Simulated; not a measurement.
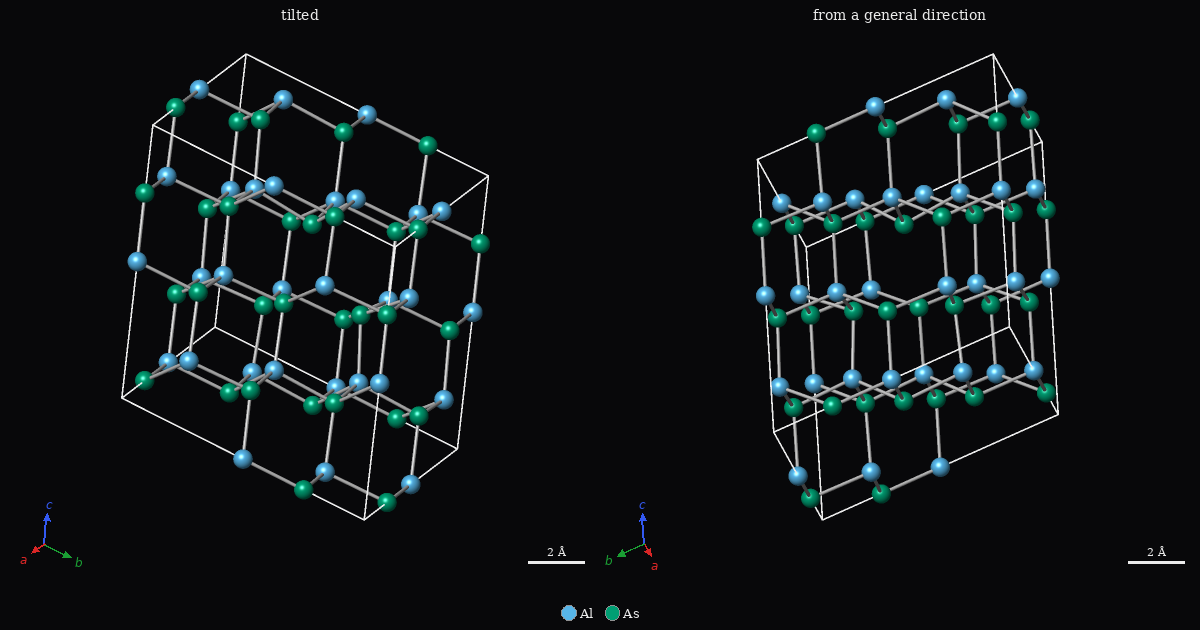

Ball-and-stick drawing of the structure, looking slightly off an axis and from a general direction. The lines enclose the supercell; boundary atoms appear with their images. The host is AlAs, in a cell of 32 sites, and the cell carries a charge of -2.

Q: What defect is present?

A: An aluminium vacancy. Around the empty site lie four As at about 2.3 Å.

Computational set-up: DFT PBE, scalar-relativistic, plane waves, PAW, plane waves up to 420 eV, a 2×2×2 mesh of k-points, Gaussian smearing of 0.01 eV, collinear spins.

Q: Is there a net spin in the supercell?

A: Yes, 1.0 μB in the cell.

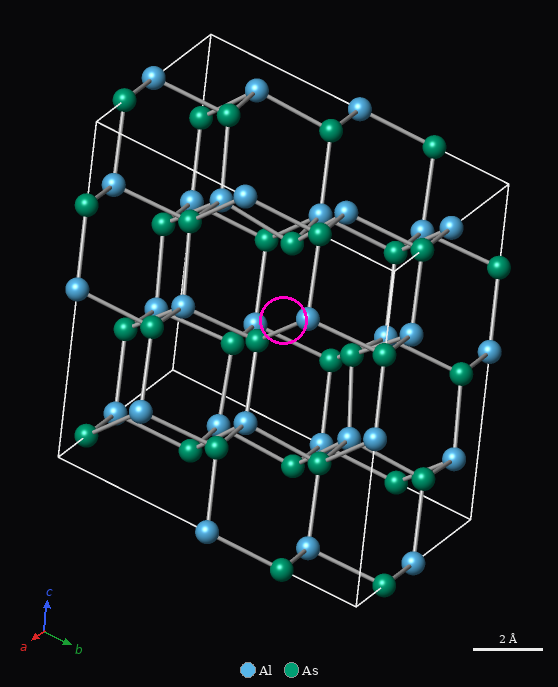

The same cell with a ring at the defect's site.

The atoms were relaxed in the host's cell with DFT PBE, scalar-relativistic, plane waves, PAW.

Cost: a run of the PBE relaxation behind this (31 atoms in its input) took 81 s of wall time on 4 threads of Arm Neoverse N1, with a peak memory of 2.7 GiB. The machine was shared, so the time is rough. The program was a development build.
